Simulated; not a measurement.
# 1T-TaS₂ monolayer compressed by 1 %: projected density of states

1T-TaS₂ monolayer compressed by 1 %, a = 3.317 Å in the plane. Calculated with the PBEsol functional (a plane-wave cutoff of 420 eV and 12 × 12 × 1 k-points). The curves are smoothed (Gaussian, σ = 0.18 eV). Zero is the Fermi level.

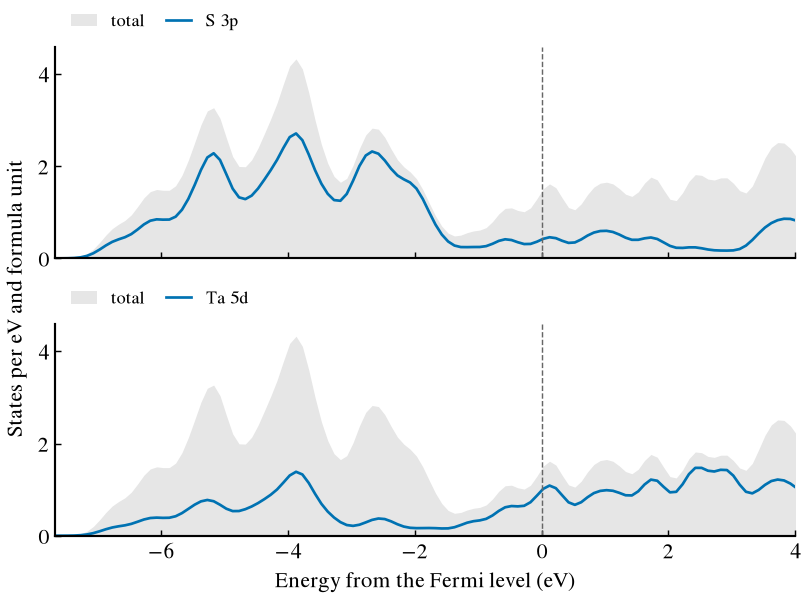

At the Fermi level lie 1.6 states per eV and formula unit, mostly Ta 5d (68 %) with S 3p (28 %). From the Fermi level filled states run without a break down to −7.1 eV; the lowest 1 eV of this range is a mix of S 3p (56 %), Ta 5d (27 %) and Ta 6s (12 %). The highest peak of filled states in the plot, at about −3.9 eV, is mostly S 3p (62 %) with Ta 5d (33 %).

Spin–orbit coupling is left out; with Ta it would split and shift some states. The real material distorts into a charge-density wave below some temperature, which this small cell can't hold.

The run (SCF, states at listed k-points and DOS, PBEsol, spin-polarised, TaS2, 3 atoms, k-mesh 12×12×1, cutoff 420 eV) took 20 s on 4 threads of AMD EPYC (Zen 3), shared host.
